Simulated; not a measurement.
Ba: single-point calculation

- system: Ba (Cmmm, 1 atom in the cell)
- method: DFT PBEsol, scalar-relativistic, plane waves, PAW, no spin polarisation

The structure derives from an entry of the Crystallography Open Database. It belongs to a series of runs on one base structure; here: strain -0.025 along x and y, +0.000 along z, atoms carried along. Figures and captions count atoms from 1; the log counts them from 0 in places.

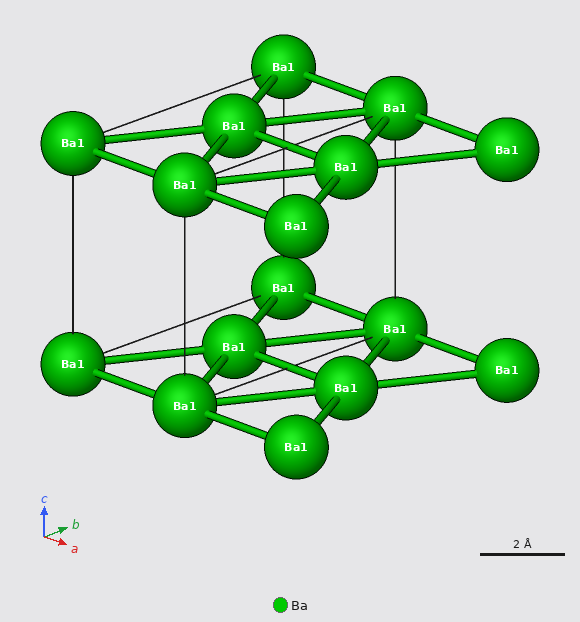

*The structure as given in the input (ball-and-stick view of the cell 2 times as large as that of the calculation, set on its symmetry axes, repeated 2 × 1 × 1, seen at an oblique angle; atoms are numbered from 1 in the order of the input). An atom can appear more than once, as a periodic image.*

Near neighbours in the periodic cell (some may lie outside the picture): Ba has 6 Ba at 3.81 to 4.04 Å.

Input
```yaml
crystal:
  lattice:
    - [1.906125, -3.55875, 0.0]
    - [1.906125, 3.55875, 0.0]
    - [0.0, 0.0, 5.7]
  atoms:
    - { symbol: Ba, position: [0.0, 0.0, 0.0] }
basis:
  ecutwfc: 420
kpoints:
  mp_grid: { grid: [14, 14, 8] }
hamiltonian:
  xc: pbesol
scf:
  occupations: { method: gaussian, width: 0.15 }
output:
  forces: true
  stress: true
  eigenvalues: true
```

Launched with:
```bash
dft run input.yaml --threads 1 --pin off --max-ram 2560MiB --backend cpu --events-out ev --progress --plain --runs-dir out
```

Output
```
Engine: dft, aarch64-unknown-linux-gnu
Pseudopotentials: kind: paw
Pseudopotential: Ba, paw, valence charge 10, recommended cutoff 420 eV (normal), Ba.paw
Functional definition: PBEsol
  exchange = pbesol_x
  correlation = pbesol_c
Crystal: 1 atoms, lattice volume = 77.331 Å³
Basis set: ecut = 420 eV, 1527 PW (Γ), exchange–correlation on 54×54×80 points (8 copies of the dense FFT grid, shifted against one another)
Bands: 9, of which v1, the nominal top of the filled ones, is band 5 counted from 1 (4 counted from 0)
Symmetry: 8 space group operations
Space group: Cmmm (ITA 65), of the structure as read, at distance tolerance 4.3e-5 Å
k-points: 285 of 1568
Non-local potential: Ba, projectors of the file, l = 0: 3, l = 1: 2, l = 2: 2, l = 3: 2
PAW form: soft (Blöchl's): semilocal exchange-correlation on the pseudo side does not see the compensation charge
PAW frozen core: Ba, regenerated for the run's functional, and the local potential with it (the file was generated under x = pbe(κ = 0.804, μ = 0.2195149727645171), c = pbe(β = 0.06672455060314922))
PAW one-centre angular grid: Ba, 194 points (default); XC on 64 Gauss nodes
Initial density: superposition of atomic densities (neutral atoms: chi_scale 0, normalization atom), corrected by the library's trained network
Initial wavefunctions: pseudopotential atomic-orbital guess
Functional: x = pbesol(κ = 0.804, μ = 0.12345679012345678), c = pbesol(β = 0.046)
SCF iter   1: F=—  HF=-5861.977258 eV  |F-HF|=—  |Δ(HF+E_count)|=         —  Δρ=2.19e-3  dr2=1.79e-2  ethr=1.77e-3  ⟨swp⟩=7.3  Hψ=24098  notcnv=0
preconditioner: auto → none  [metal: Δε(μ)=0.004 eV  Ē_g=2.322 eV  σ=0.150 eV  W_gap=0.02  n_scr=8 (ndim 8)  ℏωp=6.0 eV  f_vac=0.000  D(μ)=2.77/eV (n_scr^D=22)  sad-step TF]
SCF iter   2: F=—  HF=-5861.975786 eV  |F-HF|=—  |Δ(HF+E_count)|=   1.47e-3  Δρ=1.41e-3  dr2=7.91e-3  ethr=1.79e-4  ⟨swp⟩=1.0  Hψ=4846  notcnv=0
SCF iter   3: F=—  HF=-5861.974514 eV  |F-HF|=—  |Δ(HF+E_count)|=   1.27e-3  Δρ=3.50e-4  dr2=1.80e-4  ethr=7.91e-5  ⟨swp⟩=1.4  Hψ=2718  notcnv=0
SCF iter   4: F=—  HF=-5861.974497 eV  |F-HF|=—  |Δ(HF+E_count)|=   1.70e-5  Δρ=1.22e-4  dr2=4.27e-5  ethr=1.80e-6  ⟨swp⟩=2.2  Hψ=4092  notcnv=0
SCF iter   5: F=—  HF=-5861.974496 eV  |F-HF|=—  |Δ(HF+E_count)|=   8.23e-7  Δρ=3.40e-5  dr2=1.65e-6  ethr=4.27e-7  ⟨swp⟩=1.4  Hψ=2711  notcnv=0
SCF iter   6: F=-5861.974496 eV  HF=-5861.974496 eV  |F-HF|=2.14e-8  |Δ(HF+E_count)|=   5.88e-8  Δρ=6.78e-6  dr2=4.86e-8  ethr=1.00e-9  ⟨swp⟩=4.9  Hψ=16309  notcnv=0
SCF 1 converged in 6 iterations: F = -5861.974496 eV  dr2 = 4.86e-8
  greatest PAW one-centre occupation: 0.959 electrons in one spin orbital (limit 2), on the Ba atom at site 0 (counted from 0), in its partial waves of l = 0
```

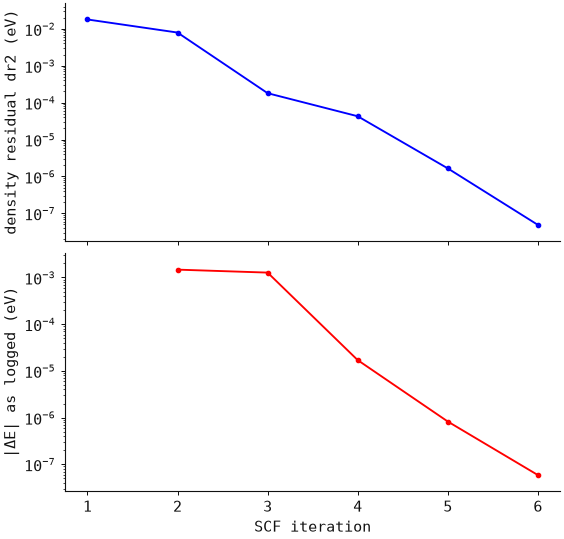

*Convergence of the self-consistent field: density residual dr2 and size of the energy change against the SCF iteration.*

The residual falls at every step.

```
SCF converged after 6 iterations
Free energy (F): -5861.974496 eV
Harris-Foulkes:  -5861.974496 eV  (|F-HF|=2.14e-8)
Internal energy: -5861.942054 eV  (E = F + TS)
E sigma→0 (E₀):  -5861.958275 eV
Entropy (-TS):   -0.032442 eV (-32.442 meV/atom)
Fermi energy:    4.162424 eV
--- Per-component energies (eV) ---
  E_band       = -102.288004
  E_kinetic    = 167.294166
  E_local      = -508.368305  (includes V_loc(G=0)·N_el)
  E_nonlocal   = 58.736838
  E_hartree    = 175.186352
  E_xc         = -165.049644
  E_vxc        = -133.283105  (∫ρ·V_xc dr)
  E_paw        = -5140.580817  (= ΣΔE_a)
  E_vpaw       = -37.040947  (= ΣTr[D̂ρ^β])
  E_aug_tail   = -0.000002  (compensation charges beyond the density's cutoff)
  E_ewald      = -449.312075
  E_core_change = 0.151433  (= ΣΔE_core)
  E_smearing   = -0.032442  (= −TS)
  E_closure    = -0.000000  (closes the sum)
  Σ components = -5861.974496   (vs F -5861.974496, Δ=0.00e0)
--- Forces (eV/Å), atoms counted from 1 ---
  atom   1  Ba     0.00000000     0.00000000     0.00000000
  max |Σ_I F_I| component: 0.00e0 eV/Å
--- Stress (GPa, compression-positive) ---
        2.666782       0.000000       0.000000
        0.000000       1.027884       0.000000
        0.000000       0.000000      -2.481152
  P = ⅓ Tr σ = 0.4045 GPa (4.045 kbar)
--- Band table (eV; the first three rows and the last of 285) ---
  k-point 0: bands = ["-24.8627", "-10.0934", "-9.5413", "-9.4308", "1.8202", "4.0905", "5.6997", "6.7429", "7.1689"]
  k-point 1: bands = ["-24.8626", "-10.0966", "-9.5412", "-9.4307", "1.8913", "4.0899", "5.7035", "6.7467", "7.0348"]
  k-point 2: bands = ["-24.8624", "-10.1044", "-9.5410", "-9.4305", "2.0788", "4.0791", "5.7124", "6.7160", "6.7558"]
  k-point 284: bands = ["-24.7695", "-10.4342", "-9.9743", "-9.5967", "3.5389", "3.8930", "6.8447", "7.0298", "7.3432"]
```

Results in brief

```csv
quantity,value
outcome,converged
space group (tolerance 0.01 Å),Cmmm (65)
electrons treated,10
free energy,−5861.9745 eV
Fermi energy,4.162 eV
gap on the k-point mesh,none (metallic)
pressure,0.40 GPa
largest force (length of the vector),under 0.001 eV/Å
hardware,"1 thread of Arm Neoverse V1, 24 GiB of memory available, shared host"
wall time,12 s
peak memory,0.47 GiB
```
